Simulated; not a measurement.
**Ti16O: geometry relaxation (part 1 of 2)**

The run: geometry relaxation of Ti16O (slab, 17 atoms in the cell). Method and program: DFT PBE, scalar-relativistic, plane waves, PAW, PAW set soft_1, no spin polarisation.

The structure derives from an entry of the Crystallography Open Database. The input holds or restrains some coordinates. Forces given for the steps count only the free coordinates.

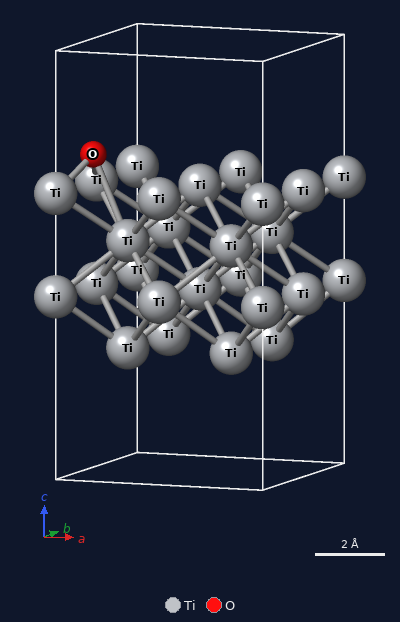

Figure 1. The input geometry (ball-and-stick view of the cell of the calculation, with the vacuum cut short, seen slightly off an axis). An atom can appear more than once, as a periodic image.

Input
```yaml
crystal:
  lattice:
    - [6.5106718524, 0.0, 0.0]
    - [0.0, 6.5106718524, 0.0]
    - [0.0, 0.0, 20.1793683656]
  atoms:
    - { symbol: Ti, position: [0.25, 0.25, 0.1982222599] }
    - { symbol: Ti, position: [0.25, 0.75, 0.1982222599] }
    - { symbol: Ti, position: [0.75, 0.25, 0.1982222599] }
    - { symbol: Ti, position: [0.75, 0.75, 0.1982222599] }
    - { symbol: Ti, position: [0.0, 0.0, 0.2788822654] }
    - { symbol: Ti, position: [0.0, 0.5, 0.2788822654] }
    - { symbol: Ti, position: [0.5, 0.0, 0.2788822654] }
    - { symbol: Ti, position: [0.5, 0.5, 0.2788822654] }
    - { symbol: Ti, position: [0.25, 0.25, 0.3551865505] }
    - { symbol: Ti, position: [0.25, 0.75, 0.3551865505] }
    - { symbol: Ti, position: [0.75, 0.25, 0.3551865505] }
    - { symbol: Ti, position: [0.75, 0.75, 0.3551865505] }
    - { symbol: Ti, position: [0.0, 0.0, 0.4301110029] }
    - { symbol: Ti, position: [0.0, 0.5, 0.4301110029] }
    - { symbol: Ti, position: [0.5, 0.0, 0.4301110029] }
    - { symbol: Ti, position: [0.5, 0.5, 0.4301110029] }
    - { symbol: O, position: [0.0833333333, 0.25, 0.4786754566] }
basis:
  ecutwfc: 420
kpoints:
  mp_grid: { grid: [4, 4, 1] }
hamiltonian:
  xc: pbe
  pseudopotentials: { kind: paw, paw: { folder: soft_1 } }
scf:
  occupations: { method: gaussian, width: 0.1 }
output:
  forces: true
  eigenvalues: true
relax:
  adjacent_minimum: "off"
  f_tol: 0.025
  max_steps: 16
  constraints:
    - { sites: [0, 1, 2, 3, 4, 5, 6, 7, 8, 9, 10, 11, 12, 13, 14, 15] }
    - { sites: [16], fix: xy }
efield:
  axis: 3
  dipole_correction: true
  ramp_width: 0.04
```

Machine: 4 threads of Intel Xeon @ 2.50GHz (Skylake/Cascade Lake), 32 GiB of memory available, shared host.

Launched with:
```bash
dft run input.yaml --threads 4 --pin off --max-ram 12288MiB --backend cpu --events-out ev --progress --plain --runs-dir out
```

What the program printed
```
Engine: dft, x86_64-unknown-linux-gnu
Pseudopotentials: kind: paw
Pseudopotential: Ti, paw, valence charge 12, recommended cutoff 420 eV (normal), [file]
Pseudopotential: O, paw, valence charge 6, recommended cutoff 420 eV (normal), [file]
Functional definition: PBE
  parameter kappa = 0.804
  parameter beta = 0.06672455060314922
  exchange = pbe_x(kappa = kappa, mu = beta*pi^2/3)
  correlation = pbe_c(beta = beta)
Crystal: 17 atoms, lattice volume = 855.380 Å³
Basis set: ecut = 420 eV, 16687 PW (Γ), exchange–correlation on 90×90×270 points (8 copies of the dense FFT grid, shifted against one another)
Bands: 119, of which v1, the nominal top of the filled ones, is band 99 counted from 1 (98 counted from 0)
Symmetry: 2 space group operations
Space group: Pm (ITA 6), of the structure as read, at distance tolerance 9.5e-5 Å
k-points: 9 of 16 (time reversal used)
Non-local potential: Ti, projectors of the file, l = 0: 3, l = 1: 2, l = 2: 3, l = 3: 1
Non-local potential: O, projectors of the file, l = 0: 2, l = 1: 2, l = 2: 1
PAW form: soft (Blöchl's): semilocal exchange-correlation on the pseudo side does not see the compensation charge
PAW one-centre angular grid: Ti, 590 points (default); XC on 64 Gauss nodes
PAW one-centre angular grid: O, 110 points (default); XC on 64 Gauss nodes
Initial density: superposition of atomic densities (neutral atoms: chi_scale 0, normalization atom)
Initial wavefunctions: pseudopotential atomic-orbital guess
Functional: x = pbe(κ = 0.804, μ = 0.2195149727645171), c = pbe(β = 0.06672455060314922)
SCF iter   1: F=—  HF=-40578.409421 eV  |F-HF|=—  |Δ(HF+E_count)|=         —  Δρ=7.29e-2  dr2=2.69e2  ethr=3.10e-3  p=0.000 e·Å  D=1.81e-7 V/Å  ΔV_dip=-0.00 eV  dr2_dipole=6.13e0  V_vac-E_F(+/−)=8.22/8.22 eV  ⟨swp⟩=9.1  Hψ=4884  notcnv=0
efield: sawtooth ramp at fractional position 0.8184 (placed from the atoms, in the widest stretch of the axis that holds none; the zero of the levels goes with the place), width 0.0400; the density the first Hamiltonian is built on has a dipole p = 0.000 e·Å; the dipole correction subtracts the counter field D = 1.81e-7 V/Å, which shifts the + side's vacuum level by -0.00 eV against the − side's; the planar-averaged density in the ramp window peaks in size at 2.5e-7 e/Å³
preconditioner: auto → LDOS  [metal: Δε(μ)=0.030 eV  Ē_g=3.190 eV  σ=0.100 eV  W_gap=0.17  n_scr=128 (ndim 8)  ℏωp=10.5 eV  f_vac=0.553  D(μ)=20.06/eV (n_scr^D=112)  β→1.0]
SCF iter   2: F=—  HF=-40577.474653 eV  |F-HF|=—  |Δ(HF+E_count)|=   9.35e-1  Δρ=1.11e-1  dr2=5.36e2  ethr=3.10e-3  p=-0.407 e·Å  D=-8.61e-2 V/Å  ΔV_dip=1.74 eV  dr2_dipole=1.23e1  V_vac-E_F(+/−)=1.72/-0.02 eV  ⟨swp⟩=18.2  Hψ=8662  notcnv=1  defer=62
SCF iter   3: F=—  HF=-40554.810779 eV  |F-HF|=—  |Δ(HF+E_count)|=    2.27e1  Δρ=2.78e-2  dr2=2.46e1  ethr=3.10e-3  p=-0.259 e·Å  D=-5.47e-2 V/Å  ΔV_dip=1.10 eV  dr2_dipole=1.29e0  V_vac-E_F(+/−)=3.88/2.78 eV  ⟨swp⟩=10.9  Hψ=5013  notcnv=0  defer=29
SCF iter   4: F=—  HF=-40554.351108 eV  |F-HF|=—  |Δ(HF+E_count)|=   4.60e-1  Δρ=8.94e-3  dr2=5.48e0  ethr=3.10e-3  p=-0.109 e·Å  D=-2.30e-2 V/Å  ΔV_dip=0.46 eV  dr2_dipole=9.21e-1  V_vac-E_F(+/−)=4.17/3.71 eV  ⟨swp⟩=5.0  Hψ=2057  notcnv=0  defer=38
SCF iter   5: F=—  HF=-40554.173274 eV  |F-HF|=—  |Δ(HF+E_count)|=   1.78e-1  Δρ=3.05e-3  dr2=1.38e-1  ethr=2.77e-3  p=-0.146 e·Å  D=-3.09e-2 V/Å  ΔV_dip=0.62 eV  dr2_dipole=3.36e-2  V_vac-E_F(+/−)=3.76/3.14 eV  ⟨swp⟩=2.6  Hψ=1326  notcnv=0  defer=38
SCF iter   6: F=—  HF=-40554.197459 eV  |F-HF|=—  |Δ(HF+E_count)|=   2.42e-2  Δρ=2.51e-3  dr2=3.14e-1  ethr=6.95e-5  p=-0.125 e·Å  D=-2.64e-2 V/Å  ΔV_dip=0.53 eV  dr2_dipole=3.50e-2  V_vac-E_F(+/−)=3.65/3.12 eV  ⟨swp⟩=3.9  Hψ=1866  notcnv=0  defer=40
SCF iter   7: F=—  HF=-40554.188933 eV  |F-HF|=—  |Δ(HF+E_count)|=   8.53e-3  Δρ=5.11e-4  dr2=6.79e-3  ethr=6.95e-5  p=-0.108 e·Å  D=-2.29e-2 V/Å  ΔV_dip=0.46 eV  dr2_dipole=3.47e-5  V_vac-E_F(+/−)=3.67/3.21 eV  ⟨swp⟩=1.9  Hψ=1239  notcnv=0  defer=39
SCF iter   8: F=—  HF=-40554.189863 eV  |F-HF|=—  |Δ(HF+E_count)|=   9.29e-4  Δρ=2.26e-4  dr2=2.69e-3  ethr=3.43e-6  p=-0.104 e·Å  D=-2.21e-2 V/Å  ΔV_dip=0.45 eV  dr2_dipole=4.39e-4  V_vac-E_F(+/−)=3.68/3.23 eV  ⟨swp⟩=2.9  Hψ=1465  notcnv=0  defer=39
SCF iter   9: F=—  HF=-40554.189895 eV  |F-HF|=—  |Δ(HF+E_count)|=   3.25e-5  Δρ=1.12e-4  dr2=3.67e-4  ethr=1.36e-6  p=-0.104 e·Å  D=-2.20e-2 V/Å  ΔV_dip=0.44 eV  dr2_dipole=3.42e-5  V_vac-E_F(+/−)=3.68/3.23 eV  ⟨swp⟩=2.0  Hψ=1213  notcnv=0  defer=39
SCF iter  10: F=—  HF=-40554.189899 eV  |F-HF|=—  |Δ(HF+E_count)|=   4.37e-6  Δρ=4.94e-5  dr2=1.03e-4  ethr=1.85e-7  p=-0.104 e·Å  D=-2.21e-2 V/Å  ΔV_dip=0.45 eV  dr2_dipole=2.07e-5  V_vac-E_F(+/−)=3.68/3.23 eV  ⟨swp⟩=2.1  Hψ=1313  notcnv=0  defer=39
SCF iter  11: F=—  HF=-40554.189905 eV  |F-HF|=—  |Δ(HF+E_count)|=   5.13e-6  Δρ=2.47e-5  dr2=1.88e-5  ethr=5.18e-8  p=-0.104 e·Å  D=-2.21e-2 V/Å  ΔV_dip=0.45 eV  dr2_dipole=5.69e-7  V_vac-E_F(+/−)=3.67/3.23 eV  ⟨swp⟩=2.1  Hψ=1172  notcnv=0  defer=39
SCF iter  12: F=-40554.189904 eV  HF=-40554.189905 eV  |F-HF|=1.71e-6  |Δ(HF+E_count)|=   8.98e-7  Δρ=8.35e-6  dr2=2.84e-6  ethr=7.89e-9  p=-0.105 e·Å  D=-2.22e-2 V/Å  ΔV_dip=0.45 eV  dr2_dipole=3.09e-8  V_vac-E_F(+/−)=3.67/3.23 eV  ⟨swp⟩=24.0  Hψ=5981  notcnv=0
SCF 1 converged in 12 iterations: F = -40554.189904 eV  dr2 = 2.84e-6
  greatest PAW one-centre occupation: 0.999 electrons in one spin orbital (limit 2), on the Ti atom at site 3 (counted from 0), in its partial waves of l = 0
relax step   1: F+E_penalty+E_count = -40554.18990376 eV  Δ(F+E_penalty+E_count) = +0.000e0 eV  max|allowed force component| = 1.617e0 eV/Å  Δτ_max = 0.0000 Å  (12 SCF iters, dr2 threshold 1.56e-5 eV, accepted)
Initial density: handed on by an earlier stage of this run
Initial wavefunctions: those handed on with the density
iter 1 solved again at ethr=3.07e-5 eV; its pass at ethr=3.10e-3 eV (dr2=6.08e-2 eV) is discarded
SCF iter   1: F=—  HF=-40554.349669 eV  |F-HF|=—  |Δ(HF+E_count)|=         —  Δρ=2.33e-3  dr2=5.95e-2  ethr=3.07e-5  p=-0.105 e·Å  D=-2.22e-2 V/Å  ΔV_dip=0.45 eV  dr2_dipole=7.12e-3  V_vac-E_F(+/−)=3.67/3.22 eV  ⟨swp⟩=2.0  Hψ=3152  notcnv=0  defer=39
efield: sawtooth ramp at fractional position 0.8184 (handed on by an earlier solve), width 0.0400; the density the first Hamiltonian is built on has a dipole p = -0.105 e·Å; the dipole correction subtracts the counter field D = -2.22e-2 V/Å, which shifts the + side's vacuum level by +0.45 eV against the − side's; the planar-averaged density in the ramp window peaks in size at 1.9e-6 e/Å³
preconditioner: auto → LDOS  [metal: Δε(μ)=0.009 eV  Ē_g=2.280 eV  σ=0.100 eV  W_gap=0.05  n_scr=128 (ndim 8)  ℏωp=10.5 eV  f_vac=0.576  D(μ)=34.04/eV (n_scr^D=276)  β→1.0]
SCF iter   2: F=—  HF=-40554.335222 eV  |F-HF|=—  |Δ(HF+E_count)|=   1.44e-2  Δρ=1.21e-3  dr2=1.80e-2  ethr=3.01e-5  p=-0.066 e·Å  D=-1.40e-2 V/Å  ΔV_dip=0.28 eV  dr2_dipole=1.93e-3  V_vac-E_F(+/−)=3.51/3.23 eV  ⟨swp⟩=2.9  Hψ=1472  notcnv=0  defer=39
SCF iter   3: F=—  HF=-40554.331122 eV  |F-HF|=—  |Δ(HF+E_count)|=   4.10e-3  Δρ=2.16e-4  dr2=5.75e-4  ethr=9.09e-6  p=-0.078 e·Å  D=-1.65e-2 V/Å  ΔV_dip=0.33 eV  dr2_dipole=1.03e-5  V_vac-E_F(+/−)=3.56/3.23 eV  ⟨swp⟩=2.0  Hψ=1825  notcnv=0  defer=39
SCF iter   4: F=—  HF=-40554.331116 eV  |F-HF|=—  |Δ(HF+E_count)|=   6.41e-6  Δρ=9.42e-5  dr2=1.61e-4  ethr=2.90e-7  p=-0.077 e·Å  D=-1.63e-2 V/Å  ΔV_dip=0.33 eV  dr2_dipole=8.58e-6  V_vac-E_F(+/−)=3.55/3.22 eV  ⟨swp⟩=3.0  Hψ=2030  notcnv=0  defer=39
SCF iter   5: F=-40554.331091 eV  HF=-40554.331103 eV  |F-HF|=1.23e-5  |Δ(HF+E_count)|=   1.26e-5  Δρ=3.70e-5  dr2=2.09e-5  ethr=5.05e-8  p=-0.077 e·Å  D=-1.63e-2 V/Å  ΔV_dip=0.33 eV  dr2_dipole=5.46e-7  V_vac-E_F(+/−)=3.55/3.22 eV  ⟨swp⟩=14.4  Hψ=5142  notcnv=0
SCF 2 converged in 5 iterations: F = -40554.331091 eV  dr2 = 2.09e-5
relax step   2: F+E_penalty+E_count = -40554.33109078 eV  Δ(F+E_penalty+E_count) = -1.412e-1 eV  max|allowed force component| = 8.167e-1 eV/Å  Δτ_max = 0.1157 Å  (5 SCF iters, dr2 threshold 1.00e-4 eV, accepted)
SCF iter   1: F=—  HF=-40554.398180 eV  |F-HF|=—  |Δ(HF+E_count)|=         —  Δρ=2.34e-3  dr2=6.00e-2  ethr=2.86e-4  p=-0.077 e·Å  D=-1.63e-2 V/Å  ΔV_dip=0.33 eV  dr2_dipole=7.27e-3  V_vac-E_F(+/−)=3.55/3.22 eV  ⟨swp⟩=3.7  Hψ=2315  notcnv=0  defer=37
efield: sawtooth ramp at fractional position 0.8184 (handed on by an earlier solve), width 0.0400; the density the first Hamiltonian is built on has a dipole p = -0.077 e·Å; the dipole correction subtracts the counter field D = -1.63e-2 V/Å, which shifts the + side's vacuum level by +0.33 eV against the − side's; the planar-averaged density in the ramp window peaks in size at 1.6e-6 e/Å³
preconditioner: auto → LDOS  [metal: Δε(μ)=0.002 eV  Ē_g=2.314 eV  σ=0.100 eV  W_gap=0.01  n_scr=128 (ndim 8)  ℏωp=10.5 eV  f_vac=0.577  D(μ)=33.88/eV (n_scr^D=276)  β→1.0]
SCF iter   2: F=—  HF=-40554.383224 eV  |F-HF|=—  |Δ(HF+E_count)|=   1.50e-2  Δρ=1.20e-3  dr2=1.84e-2  ethr=3.03e-5  p=-0.047 e·Å  D=-9.96e-3 V/Å  ΔV_dip=0.20 eV  dr2_dipole=2.94e-3  V_vac-E_F(+/−)=3.43/3.23 eV  ⟨swp⟩=3.0  Hψ=1641  notcnv=0  defer=34
SCF iter   3: F=—  HF=-40554.379358 eV  |F-HF|=—  |Δ(HF+E_count)|=   3.87e-3  Δρ=2.37e-4  dr2=8.87e-4  ethr=9.29e-6  p=-0.057 e·Å  D=-1.21e-2 V/Å  ΔV_dip=0.24 eV  dr2_dipole=5.76e-5  V_vac-E_F(+/−)=3.47/3.23 eV  ⟨swp⟩=2.0  Hψ=1789  notcnv=0  defer=34
SCF iter   4: F=—  HF=-40554.379345 eV  |F-HF|=—  |Δ(HF+E_count)|=   1.27e-5  Δρ=1.04e-4  dr2=2.16e-4  ethr=4.48e-7  p=-0.057 e·Å  D=-1.20e-2 V/Å  ΔV_dip=0.24 eV  dr2_dipole=1.93e-5  V_vac-E_F(+/−)=3.47/3.23 eV  ⟨swp⟩=2.8  Hψ=1903  notcnv=0  defer=34
SCF iter   5: F=-40554.379309 eV  HF=-40554.379328 eV  |F-HF|=1.88e-5  |Δ(HF+E_count)|=   1.67e-5  Δρ=4.75e-5  dr2=2.90e-5  ethr=2.11e-8  p=-0.057 e·Å  D=-1.21e-2 V/Å  ΔV_dip=0.24 eV  dr2_dipole=1.29e-6  V_vac-E_F(+/−)=3.47/3.23 eV  ⟨swp⟩=14.8  Hψ=5380  notcnv=0
SCF 3 converged in 5 iterations: F = -40554.379309 eV  dr2 = 2.90e-5
relax step   3: F+E_penalty+E_count = -40554.37930944 eV  Δ(F+E_penalty+E_count) = -4.822e-2 eV  max|allowed force component| = 3.913e-2 eV/Å  Δτ_max = 0.1129 Å  (5 SCF iters, dr2 threshold 4.17e-5 eV, accepted)
iter 1 solved again at ethr=1.47e-8 eV; its pass at ethr=3.10e-3 eV (dr2=2.91e-5 eV) is discarded
SCF iter   1: F=—  HF=-40554.379095 eV  |F-HF|=—  |Δ(HF+E_count)|=         —  Δρ=4.76e-5  dr2=2.90e-5  ethr=1.47e-8  p=-0.057 e·Å  D=-1.21e-2 V/Å  ΔV_dip=0.24 eV  dr2_dipole=1.35e-6  V_vac-E_F(+/−)=3.47/3.23 eV  ⟨swp⟩=1.0  Hψ=2538  notcnv=0
efield: sawtooth ramp at fractional position 0.8184 (handed on by an earlier solve), width 0.0400; the density the first Hamiltonian is built on has a dipole p = -0.057 e·Å; the dipole correction subtracts the counter field D = -1.21e-2 V/Å, which shifts the + side's vacuum level by +0.24 eV against the − side's; the planar-averaged density in the ramp window peaks in size at 1.6e-6 e/Å³
preconditioner: auto → LDOS  [metal: Δε(μ)=0.003 eV  Ē_g=2.319 eV  σ=0.100 eV  W_gap=0.02  n_scr=128 (ndim 8)  ℏωp=10.5 eV  f_vac=0.576  D(μ)=33.84/eV (n_scr^D=276)  β→1.0]
SCF iter   2: F=—  HF=-40554.379330 eV  |F-HF|=—  |Δ(HF+E_count)|=   2.35e-4  Δρ=2.88e-5  dr2=7.28e-6  ethr=1.47e-8  p=-0.057 e·Å  D=-1.22e-2 V/Å  ΔV_dip=0.25 eV  dr2_dipole=6.16e-8  V_vac-E_F(+/−)=3.47/3.23 eV  ⟨swp⟩=2.0  Hψ=1898  notcnv=0
SCF iter   3: F=—  HF=-40554.379328 eV  |F-HF|=—  |Δ(HF+E_count)|=   1.22e-6  Δρ=7.72e-6  dr2=1.11e-6  ethr=3.67e-9  p=-0.057 e·Å  D=-1.21e-2 V/Å  ΔV_dip=0.24 eV  dr2_dipole=9.17e-9  V_vac-E_F(+/−)=3.47/3.23 eV  ⟨swp⟩=2.0  Hψ=1825  notcnv=0
SCF iter   4: F=—  HF=-40554.379329 eV  |F-HF|=—  |Δ(HF+E_count)|=   3.74e-7  Δρ=3.38e-6  dr2=1.78e-7  ethr=5.62e-10  p=-0.057 e·Å  D=-1.22e-2 V/Å  ΔV_dip=0.25 eV  dr2_dipole=2.22e-9  V_vac-E_F(+/−)=3.47/3.23 eV  ⟨swp⟩=2.0  Hψ=1812  notcnv=0
SCF iter   5: F=-40554.379329 eV  HF=-40554.379329 eV  |F-HF|=4.15e-9  |Δ(HF+E_count)|=   8.48e-8  Δρ=8.17e-7  dr2=1.98e-8  ethr=5.05e-11  p=-0.057 e·Å  D=-1.22e-2 V/Å  ΔV_dip=0.25 eV  dr2_dipole=1.60e-9  V_vac-E_F(+/−)=3.47/3.23 eV  ⟨swp⟩=7.7  Hψ=3554  notcnv=0
SCF 4 converged in 5 iterations: F = -40554.379329 eV  dr2 = 1.98e-8
relax step   4: F+E_penalty+E_count = -40554.37932895 eV  Δ(F+E_penalty+E_count) = -1.952e-5 eV  max|allowed force component| = 4.228e-2 eV/Å  Δτ_max = 0.0000 Å  (5 SCF iters, accepted)
SCF iter   1: F=—  HF=-40554.379332 eV  |F-HF|=—  |Δ(HF+E_count)|=         —  Δρ=1.30e-4  dr2=1.82e-4  ethr=8.59e-7  p=-0.057 e·Å  D=-1.22e-2 V/Å  ΔV_dip=0.25 eV  dr2_dipole=1.53e-5  V_vac-E_F(+/−)=3.47/3.23 eV  ⟨swp⟩=2.6  Hψ=2069  notcnv=0
efield: sawtooth ramp at fractional position 0.8184 (handed on by an earlier solve), width 0.0400; the density the first Hamiltonian is built on has a dipole p = -0.057 e·Å; the dipole correction subtracts the counter field D = -1.22e-2 V/Å, which shifts the + side's vacuum level by +0.25 eV against the − side's; the planar-averaged density in the ramp window peaks in size at 1.7e-6 e/Å³
preconditioner: auto → LDOS  [metal: Δε(μ)=0.003 eV  Ē_g=2.320 eV  σ=0.100 eV  W_gap=0.02  n_scr=128 (ndim 8)  ℏωp=10.5 eV  f_vac=0.576  D(μ)=33.83/eV (n_scr^D=276)  β→1.0]
SCF iter   2: F=—  HF=-40554.379296 eV  |F-HF|=—  |Δ(HF+E_count)|=   3.68e-5  Δρ=6.83e-5  dr2=5.17e-5  ethr=9.21e-8  p=-0.056 e·Å  D=-1.19e-2 V/Å  ΔV_dip=0.24 eV  dr2_dipole=4.22e-6  V_vac-E_F(+/−)=3.47/3.23 eV  ⟨swp⟩=3.0  Hψ=1797  notcnv=0
SCF iter   3: F=—  HF=-40554.379463 eV  |F-HF|=—  |Δ(HF+E_count)|=   1.67e-4  Δρ=1.30e-5  dr2=2.20e-6  ethr=2.61e-8  p=-0.057 e·Å  D=-1.20e-2 V/Å  ΔV_dip=0.24 eV  dr2_dipole=4.12e-8  V_vac-E_F(+/−)=3.47/3.23 eV  ⟨swp⟩=2.0  Hψ=1790  notcnv=0
SCF iter   4: F=—  HF=-40554.379463 eV  |F-HF|=—  |Δ(HF+E_count)|=   3.19e-7  Δρ=5.12e-6  dr2=4.30e-7  ethr=1.11e-9  p=-0.057 e·Å  D=-1.20e-2 V/Å  ΔV_dip=0.24 eV  dr2_dipole=1.74e-8  V_vac-E_F(+/−)=3.47/3.23 eV  ⟨swp⟩=3.0  Hψ=2026  notcnv=0
SCF iter   5: F=-40554.379463 eV  HF=-40554.379463 eV  |F-HF|=1.22e-9  |Δ(HF+E_count)|=   6.28e-8  Δρ=1.70e-6  dr2=4.37e-8  ethr=5.05e-11  p=-0.057 e·Å  D=-1.20e-2 V/Å  ΔV_dip=0.24 eV  dr2_dipole=9.82e-10  V_vac-E_F(+/−)=3.47/3.23 eV  ⟨swp⟩=10.9  Hψ=4009  notcnv=0
SCF 5 converged in 5 iterations: F = -40554.379463 eV  dr2 = 4.37e-8
relax step   5: F+E_penalty+E_count = -40554.37946337 eV  Δ(F+E_penalty+E_count) = -1.344e-4 eV  max|allowed force component| = 2.388e-3 eV/Å  Δτ_max = 0.0060 Å  (5 SCF iters, accepted)
```

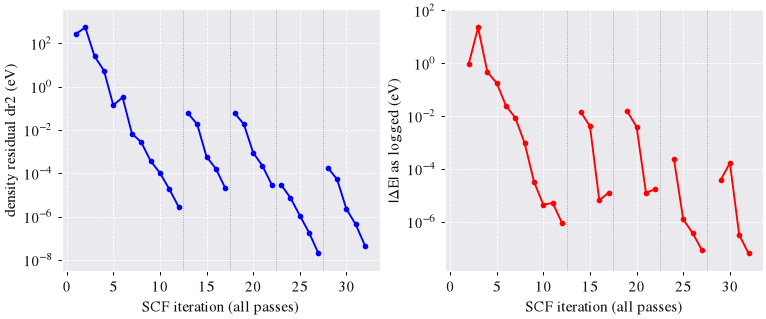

Figure 2. Convergence of the self-consistent field: density residual dr2 and size of the energy change against the SCF iteration. The dotted lines part the SCF passes of the relaxation: geometry steps, rejected trials and re-solves on a re-selected basis. The 5 passes take 5 to 12 iterations each, 32 in all.

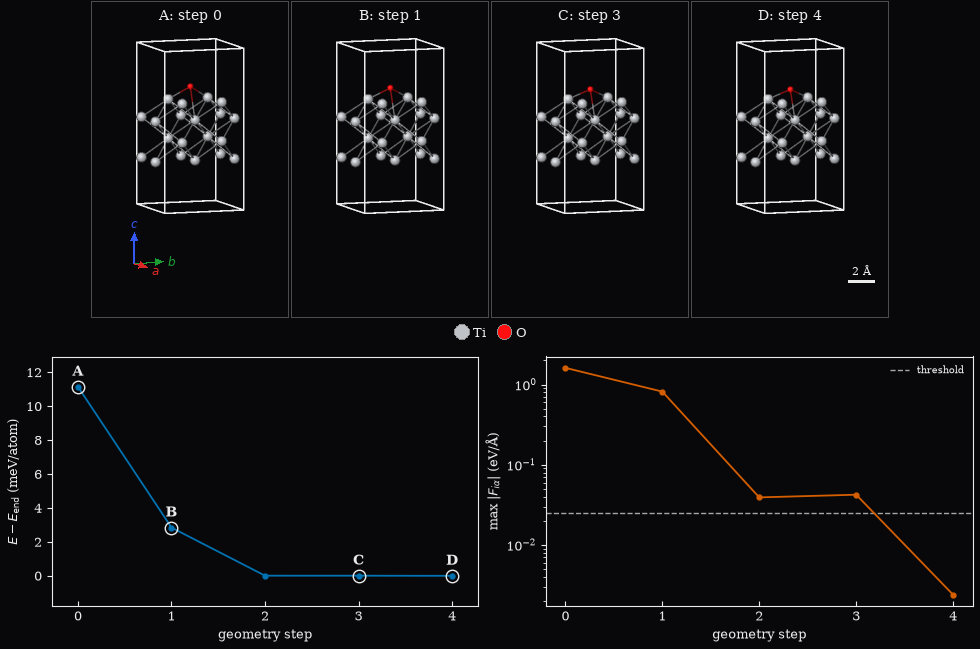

Figure 3. Frames of the restrained relaxation (ball-and-stick view of the cell of the calculation, with the vacuum cut short (origin shifted), seen slightly off an axis) above the curves, on which the letters mark them (the first geometry is step 0 here and step 1 in the log).

Timing: the PBE relaxation behind this (17 atoms in its input) took 2.1 min on 4 threads of Intel Xeon Platinum 8259CL (Skylake/Cascade Lake). The machine was shared with other jobs. The program was a development build.
